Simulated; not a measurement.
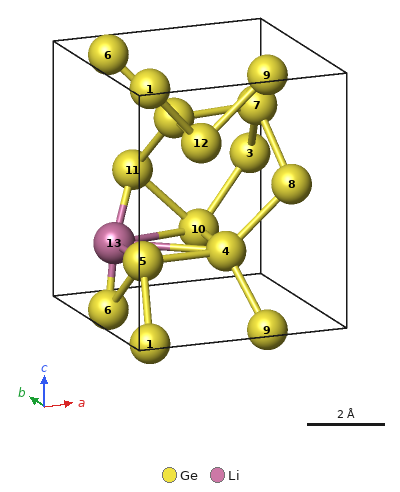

Figure 1. The structure as given in the input (ball-and-stick view of the cell of the calculation, seen slightly off an axis; atoms are numbered from 1 in the order of the input). Near neighbours in the crystal (not all of them lie inside the picture): Ge has 4 Ge at 2.46 to 2.49 Å and 1 Li at 1.76 to 2.99 Å; Ge has 4 Ge at 2.46 to 2.49 Å; Li has 7 Ge at 1.76 to 2.99 Å.

## Run report: LiGe12, single-point calculation

- system: LiGe12 (defect cell, 13 atoms in the cell)
- method: DFT LDA, scalar-relativistic, plane waves, PAW, PAW set soft_1, no spin polarisation

The structure derives from an entry of the Crystallography Open Database. Figures and captions count atoms from 1; the log counts them from 0 in places.

Log
```
Warning: [file] the record states the generating functional pbe (its physics header spells it `PBE`), which answers neither for hamiltonian.xc's functional nor for the lda family's — results may be inconsistent (PPs are generated against a specific XC)
Warning: [file] the record states the generating functional pbe (its physics header spells it `PBE`), which answers neither for hamiltonian.xc's functional nor for the lda family's — results may be inconsistent (PPs are generated against a specific XC)
Engine: dft, aarch64-unknown-linux-gnu
Pseudopotentials: kind: paw
Pseudopotential: Ge, paw, valence charge 14, recommended cutoff 420 eV (normal), [file]
Pseudopotential: Li, paw, valence charge 3, recommended cutoff 420 eV (normal), [file]
Functional definition: SPW92
  exchange = slater_x
  correlation = pw_c
Crystal: 13 atoms, lattice volume = 238.560 Å³
Basis set: ecut = 420 eV, 4603 PW (Γ)
Bands: 103, of which v1, the nominal top of the filled ones, is band 86 counted from 1 (85 counted from 0)
Symmetry: 1 space group operations
Space group: P1 (ITA 1), of the structure as read, at distance tolerance 6.2e-5 Å
k-points: 36 of 64 (time reversal used)
Non-local potential: Ge, projectors of the file, l = 0: 2, l = 1: 2, l = 2: 3, l = 3: 1
Non-local potential: Li, projectors of the file, l = 0: 3, l = 1: 2, l = 2: 1
PAW form: soft (Blöchl's): semilocal exchange-correlation on the pseudo side does not see the compensation charge
PAW frozen core: Ge, regenerated for the run's functional, and the local potential with it (the file was generated under x = pbe(κ = 0.804, μ = 0.2195149727645171), c = pbe(β = 0.06672455060314922))
PAW one-centre angular grid: Ge, 590 points (default); XC on 64 Gauss nodes
PAW one-centre angular grid: Li, 110 points (default); XC on 64 Gauss nodes
Initial density: superposition of atomic densities (chi_scale 0.1, normalization cell, long waves kept (reshape's long-wave potential 0.04 eV rms))
Initial wavefunctions: pseudopotential atomic-orbital guess
Functional: x = slater, c = lda
SCF iter   1: F=—  HF=-50788.289384 eV  |F-HF|=—  |Δ(HF+E_count)|=         —  Δρ=4.07e-2  dr2=9.20e0  ethr=3.10e-3  ⟨swp⟩=5.8  Hψ=12974  notcnv=0  defer=27
preconditioner: auto → Kerker (q_TF=auto, 2.581 Å⁻¹)  [metal: Δε(μ)=0.006 eV  Ē_g=22.284 eV  σ=0.050 eV  W_gap=0.07  n_scr=80 (ndim 8)  ℏωp=31.3 eV  f_vac=0.000  D(μ)=4.98/eV (n_scr^D=28)]
SCF iter   2: F=—  HF=-50787.082356 eV  |F-HF|=—  |Δ(HF+E_count)|=    1.21e0  Δρ=2.58e-2  dr2=4.07e0  ethr=3.10e-3  ⟨swp⟩=2.0  Hψ=4520  notcnv=0  defer=381
SCF iter   3: F=—  HF=-50786.192215 eV  |F-HF|=—  |Δ(HF+E_count)|=   8.90e-1  Δρ=5.85e-3  dr2=1.80e-1  ethr=2.38e-3  ⟨swp⟩=3.0  Hψ=6697  notcnv=0  defer=381
SCF iter   4: F=—  HF=-50786.129691 eV  |F-HF|=—  |Δ(HF+E_count)|=   6.25e-2  Δρ=3.44e-3  dr2=4.78e-2  ethr=1.05e-4  ⟨swp⟩=2.2  Hψ=7201  notcnv=0  defer=369
SCF iter   5: F=—  HF=-50786.118454 eV  |F-HF|=—  |Δ(HF+E_count)|=   1.12e-2  Δρ=8.87e-4  dr2=5.38e-3  ethr=2.80e-5  ⟨swp⟩=2.0  Hψ=6678  notcnv=0  defer=369
SCF iter   6: F=—  HF=-50786.117626 eV  |F-HF|=—  |Δ(HF+E_count)|=   8.28e-4  Δρ=3.72e-4  dr2=5.39e-4  ethr=3.15e-6  ⟨swp⟩=2.0  Hψ=6424  notcnv=0  defer=369
SCF iter   7: F=—  HF=-50786.117494 eV  |F-HF|=—  |Δ(HF+E_count)|=   1.32e-4  Δρ=1.84e-4  dr2=1.21e-4  ethr=3.15e-7  ⟨swp⟩=2.0  Hψ=6387  notcnv=0  defer=369
SCF iter   8: F=—  HF=-50786.117401 eV  |F-HF|=—  |Δ(HF+E_count)|=   9.27e-5  Δρ=7.22e-5  dr2=2.51e-5  ethr=7.07e-8  ⟨swp⟩=2.0  Hψ=6386  notcnv=0  defer=369
SCF iter   9: F=—  HF=-50786.117392 eV  |F-HF|=—  |Δ(HF+E_count)|=   9.28e-6  Δρ=2.30e-5  dr2=3.10e-6  ethr=1.47e-8  ⟨swp⟩=2.0  Hψ=6603  notcnv=0  defer=369
SCF iter  10: F=—  HF=-50786.117391 eV  |F-HF|=—  |Δ(HF+E_count)|=   6.19e-7  Δρ=7.50e-6  dr2=1.78e-7  ethr=1.81e-9  ⟨swp⟩=2.0  Hψ=6424  notcnv=0  defer=369
SCF iter  11: F=-50786.117391 eV  HF=-50786.117391 eV  |F-HF|=6.95e-8  |Δ(HF+E_count)|=   2.99e-9  Δρ=2.81e-6  dr2=2.72e-8  ethr=5.85e-11  ⟨swp⟩=13.7  Hψ=25739  notcnv=0
SCF 1 converged in 11 iterations: F = -50786.117391 eV  dr2 = 2.72e-8
  greatest PAW one-centre occupation: 1.001 electrons in one spin orbital (limit 2), on the Li atom at site 12 (counted from 0), in its partial waves of l = 0
```

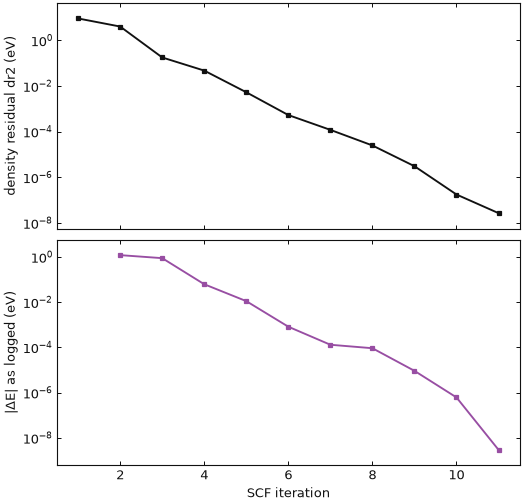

Figure 2. Convergence of the self-consistent field: density residual dr2 and size of the energy change against the SCF iteration. The residual falls at every step.

```
SCF converged after 11 iterations
Free energy (F): -50786.117391 eV
Harris-Foulkes:  -50786.117391 eV  (|F-HF|=6.95e-8)
Internal energy: -50786.111619 eV  (E = F + TS)
E sigma→0 (E₀):  -50786.114505 eV
Entropy (-TS):   -0.005772 eV (-0.444 meV/atom)
Fermi energy:    10.531632 eV
--- Per-component energies (eV) ---
  E_band       = -1610.258631
  E_kinetic    = 1151.622740
  E_local      = -24852.006815  (includes V_loc(G=0)·N_el)
  E_nonlocal   = 2623.678985
  E_hartree    = 11906.250481
  E_xc         = -876.773679
  E_vxc        = -812.543038  (∫ρ·V_xc dr)
  E_paw        = -23221.315067  (= ΣΔE_a)
  E_vpaw       = -3533.513701  (= ΣTr[D̂ρ^β])
  E_aug_tail   = 0.000449  (compensation charges beyond the density's cutoff)
  E_ewald      = -17540.468631
  E_core_change = 22.899918  (= ΣΔE_core)
  E_smearing   = -0.005772  (= −TS)
  E_closure    = -0.000000  (closes the sum)
  Σ components = -50786.117391   (vs F -50786.117391, Δ=0.00e0)
--- Forces (eV/Å), atoms counted from 1 ---
  atom   1  Ge    -0.01183698     0.29652698    -0.00458003
  atom   2  Ge    -0.03523452     0.06999244    -0.08094586
  atom   3  Ge    -0.46831221    -0.00044238     0.29190528
  atom   4  Ge     0.15874218    -0.14181616     0.01429021
  atom   5  Ge    -0.02078955    -3.72808911     0.07929360
  atom   6  Ge    -1.08501916    -0.93083394    -7.04730036
  atom   7  Ge     0.13801013    -0.03072449     0.08290334
  atom   8  Ge    -0.00319574     0.04836684     0.12104770
  atom   9  Ge    -0.01060330     0.02796663    -0.08900764
  atom  10  Ge     0.13483623    -0.01015517    -0.24363493
  atom  11  Ge     0.96239107     0.84929340     1.65721802
  atom  12  Ge    -0.04369705    -0.07309119    -0.16409162
  atom  13  Li     0.28470235     3.62298859     5.38286564
  max |Σ_I F_I| component: 3.67e-5 eV/Å
--- Stress (GPa, compression-positive) ---
        2.489632       0.377847       1.333430
        0.377847       6.852038       1.038121
        1.333431       1.038121      10.751876
  P = ⅓ Tr σ = 6.6978 GPa (66.978 kbar)
--- Band table (eV; the first three rows and the last of 36) ---
  k-point 0: bands = ["-35.9840", "-14.9657", "-14.9322", "-14.9103", "-14.8623", "-14.8546", "-14.8371", "-14.8251", "-14.8183", "-14.8102", "-14.8002", "-14.7910", "-14.7873", "-14.7824", "-14.7709", "-14.7653", "-14.7583", "-14.7448", "-14.7416", "-14.7237", "-14.7140", "-14.7104", "-14.7088", "-14.6969", "-14.6929", "-14.6915", "-14.6823", "-14.6765", "-14.6677", "-14.6633", "-14.6599", "-14.6493", "-14.6363", "-14.6340", "-14.6335", "-14.6187", "-14.6121", "-14.6050", "-14.6010", "-14.6002", "-14.5862", "-14.5790", "-14.5766", "-14.5717", "-14.5573", "-14.5512", "-14.5445", "-14.5337", "-14.5283", "-14.5165", "-14.5128", "-14.5052", "-14.5033", "-14.4980", "-14.4920", "-14.4848", "-14.4794", "-14.4642", "-14.4582", "-14.4378", "-14.4194", "-3.1704", "-0.7866", "-0.6381", "0.1576", "0.7537", "0.7985", "0.8552", "3.0456", "3.5681", "3.6842", "3.7681", "4.1982", "5.3916", "5.5593", "5.7810", "6.1505", "6.3584", "6.3794", "6.6579", "7.6101", "8.4141", "8.5185", "8.5549", "9.1473", "10.8162", "11.0800", "11.2065", "12.0588", "12.7537", "13.0488", "13.2619", "13.3170", "13.8523", "13.9503", "14.4064", "14.4910", "15.5236", "15.6109", "16.1128", "16.1620", "16.2724", "16.6512"]
  k-point 1: bands = ["-35.9840", "-14.9657", "-14.9323", "-14.9103", "-14.8644", "-14.8558", "-14.8381", "-14.8245", "-14.8149", "-14.8095", "-14.8012", "-14.7935", "-14.7868", "-14.7829", "-14.7660", "-14.7642", "-14.7555", "-14.7442", "-14.7378", "-14.7226", "-14.7154", "-14.7135", "-14.7079", "-14.7020", "-14.6938", "-14.6878", "-14.6839", "-14.6793", "-14.6722", "-14.6659", "-14.6532", "-14.6516", "-14.6445", "-14.6332", "-14.6234", "-14.6211", "-14.6129", "-14.6071", "-14.6037", "-14.5961", "-14.5861", "-14.5795", "-14.5752", "-14.5702", "-14.5572", "-14.5513", "-14.5421", "-14.5339", "-14.5281", "-14.5177", "-14.5149", "-14.5072", "-14.5036", "-14.4957", "-14.4941", "-14.4832", "-14.4790", "-14.4628", "-14.4576", "-14.4378", "-14.4199", "-3.0025", "-1.7130", "0.1260", "0.3187", "0.5015", "0.9014", "1.3462", "2.4649", "3.1253", "3.8215", "4.0200", "4.0862", "4.9488", "5.1429", "6.2725", "6.4095", "6.9065", "7.0078", "7.1726", "7.4368", "8.0162", "8.3998", "8.5816", "8.6305", "11.0999", "11.3969", "11.6647", "11.8807", "12.0441", "12.2167", "12.3126", "12.7401", "13.7089", "14.1419", "14.9737", "15.1905", "15.3837", "15.7548", "15.8388", "15.9317", "16.0602", "16.3701"]
  k-point 2: bands = ["-35.9840", "-14.9657", "-14.9324", "-14.9104", "-14.8661", "-14.8571", "-14.8389", "-14.8235", "-14.8128", "-14.8088", "-14.8002", "-14.7970", "-14.7869", "-14.7817", "-14.7667", "-14.7586", "-14.7503", "-14.7443", "-14.7342", "-14.7237", "-14.7177", "-14.7138", "-14.7111", "-14.7022", "-14.6970", "-14.6860", "-14.6840", "-14.6815", "-14.6725", "-14.6669", "-14.6587", "-14.6492", "-14.6442", "-14.6343", "-14.6274", "-14.6150", "-14.6125", "-14.6092", "-14.6042", "-14.5950", "-14.5852", "-14.5810", "-14.5743", "-14.5669", "-14.5568", "-14.5528", "-14.5386", "-14.5345", "-14.5280", "-14.5189", "-14.5172", "-14.5087", "-14.5041", "-14.4962", "-14.4924", "-14.4832", "-14.4784", "-14.4615", "-14.4568", "-14.4379", "-14.4205", "-2.5106", "-2.5019", "0.2262", "0.3981", "0.8184", "0.9294", "1.7789", "1.9013", "3.2899", "3.3633", "3.9062", "4.0356", "4.9021", "4.9821", "6.3752", "6.5688", "7.3053", "7.3566", "7.5352", "7.6192", "8.1667", "8.2629", "8.7569", "8.7907", "10.2601", "10.3747", "10.8429", "11.0349", "12.6981", "12.8435", "13.0797", "13.1342", "13.9878", "14.1452", "14.2676", "14.3547", "14.9292", "15.1877", "15.3484", "15.3928", "16.5209", "16.8721"]
  k-point 35: bands = ["-35.9840", "-14.9539", "-14.9416", "-14.9146", "-14.8560", "-14.8439", "-14.8405", "-14.8349", "-14.8126", "-14.7999", "-14.7945", "-14.7869", "-14.7727", "-14.7712", "-14.7643", "-14.7556", "-14.7486", "-14.7400", "-14.7340", "-14.7267", "-14.7235", "-14.7161", "-14.7091", "-14.7062", "-14.7006", "-14.6955", "-14.6796", "-14.6722", "-14.6679", "-14.6598", "-14.6525", "-14.6432", "-14.6338", "-14.6306", "-14.6237", "-14.6186", "-14.6154", "-14.6081", "-14.5981", "-14.5874", "-14.5846", "-14.5774", "-14.5731", "-14.5630", "-14.5598", "-14.5511", "-14.5447", "-14.5389", "-14.5303", "-14.5274", "-14.5179", "-14.5124", "-14.5099", "-14.5018", "-14.5002", "-14.4912", "-14.4878", "-14.4690", "-14.4635", "-14.4566", "-14.4428", "-1.1298", "-1.0423", "-0.9615", "-0.9333", "0.0076", "0.0550", "0.0887", "0.1310", "4.4508", "4.8729", "4.9928", "5.0302", "6.6737", "6.7809", "6.8114", "6.8199", "7.7610", "8.0527", "8.1085", "8.1980", "8.3235", "8.4800", "8.5432", "8.5653", "10.2639", "10.4897", "10.7657", "10.8270", "11.1517", "11.4302", "11.4978", "11.6774", "13.3445", "13.5629", "13.6857", "13.7806", "14.5445", "14.7966", "14.9383", "15.0325", "15.6675", "16.0142"]
```

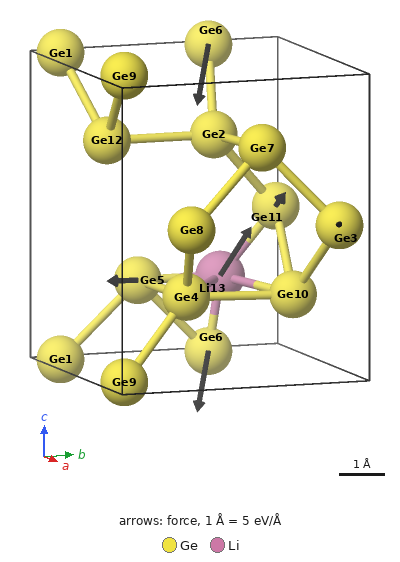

Figure 3. Forces on the atoms as black arrows (ball-and-stick view of the cell of the calculation, seen slightly off an axis; atoms are numbered from 1 in the order of the input); the smallest are left out. The largest act on Ge6 (7.19 eV/Å); Li13 (6.49 eV/Å); Ge5 (3.73 eV/Å). The geometry is not a stationary point of this energy.

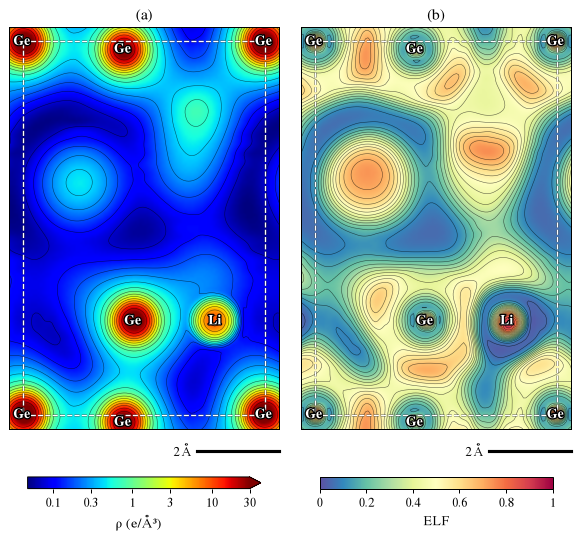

Figure 4. (a) valence electron density; (b) electron localisation function on the (101) plane of the calculation cell. Li–Ge (1.96 Å): ρ at the midpoint is about 0.53 e/Å³; the ELF is about 0.55 at the midpoint (no shared electron pair). Away from the nuclei the density in this plane falls to 0.05 e/Å³ at its lowest. The strong features right at Ge and Li lie inside the PAW spheres (semicore, d or f shells) and say nothing about bonding. In a PAW calculation such maps are meaningful between the atoms, not at the nuclei.

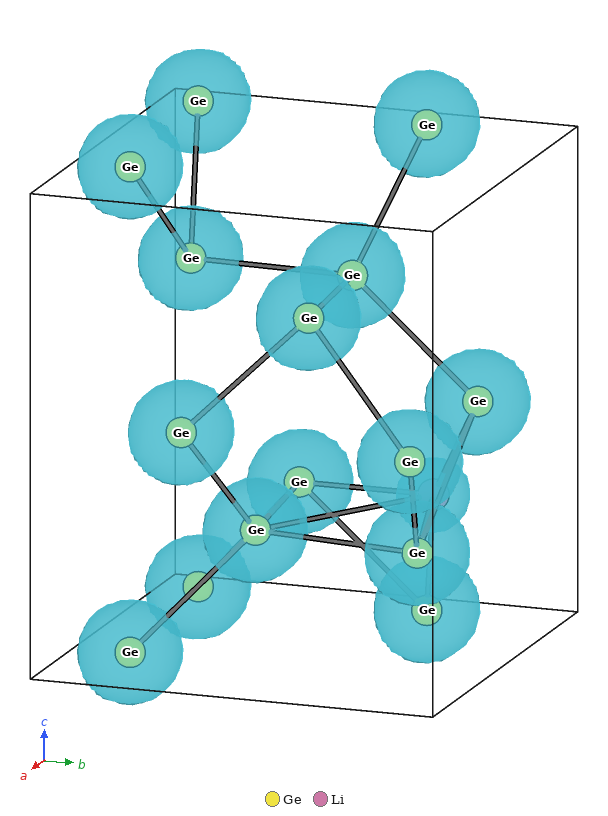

Figure 5. Isosurface of the valence charge density (pseudo) at 1 e/Å³ (cyan), seen slightly off an axis. Sticks mark near contacts. The outline is the calculation cell. At this value the density breaks into separate islands; it holds about 70 % of the electrons treated as valence (semicore included). It is pinched off along the Li–Ge (1.76 Å), Ge–Ge (2.46 Å) and Li–Ge (1.96 Å) contacts. On the grid the lowest density along these lines, outside the cores, is 0.61 e/Å³ (Li–Ge, 1.76 Å), 0.46 e/Å³ (Ge–Ge, 2.46 Å) and 0.46 e/Å³ (Li–Ge, 1.96 Å).

The run was set up as follows.

Input
```yaml
crystal:
  lattice:
    - [5.8744514485, 0.0, 0.0]
    - [0.0, 5.8744514485, 0.0]
    - [0.0, 0.0, 6.9129473587]
  atoms:
    - { symbol: Ge, position: [0.0885462923, 0.0885462923, 0.0] }
    - { symbol: Ge, position: [0.4114537077, 0.5885462923, 0.75] }
    - { symbol: Ge, position: [0.9114537077, 0.9114537077, 0.5] }
    - { symbol: Ge, position: [0.5885462923, 0.4114537077, 0.25] }
    - { symbol: Ge, position: [0.171840098, 0.3702689561, 0.2556300397] }
    - { symbol: Ge, position: [0.1297310439, 0.671840098, 0.0056300397] }
    - { symbol: Ge, position: [0.828159902, 0.6297310439, 0.7556300397] }
    - { symbol: Ge, position: [0.8702689561, 0.328159902, 0.5056300397] }
    - { symbol: Ge, position: [0.671840098, 0.1297310439, 0.9943699603] }
    - { symbol: Ge, position: [0.6297310439, 0.828159902, 0.2443699603] }
    - { symbol: Ge, position: [0.328159902, 0.8702689561, 0.4943699603] }
    - { symbol: Ge, position: [0.3702689561, 0.171840098, 0.7443699603] }
    - { symbol: Li, position: [0.171840098, -0.2963977106, 0.2556300397] }
basis:
  ecutwfc: 420
kpoints:
  mp_grid: { grid: [4, 4, 4] }
hamiltonian:
  xc: lda
  pseudopotentials: { kind: paw, paw: { folder: soft_1 } }
scf:
  occupations: { method: gaussian, width: 0.05 }
output:
  forces: true
  stress: true
  eigenvalues: true
  write_density: true
  write_potential: true
  elf: true
  volumetric_format: npy
```

Launch command:
```bash
dft run input.yaml --threads 4 --pin off --max-ram 8192MiB --backend cpu --events-out ev --progress --plain --runs-dir out
```

Key numbers

| quantity | value |
| --- | --- |
| outcome | converged |
| electrons treated | 171 |
| free energy | −50786.1174 eV |
| Fermi energy | 10.532 eV |
| gap on the k-point mesh | none (metallic) |
| pressure | 6.70 GPa |
| largest force (length of the vector) | 7.191 eV/Å |
| hardware | 4 threads of Arm Neoverse N1, 98 GiB of memory available, shared host |
| wall time | 71 s (CPU time 4.6 min) |
| peak memory | 1.1 GiB |

Notes

The program warns: the PAW datasets were made with another functional.
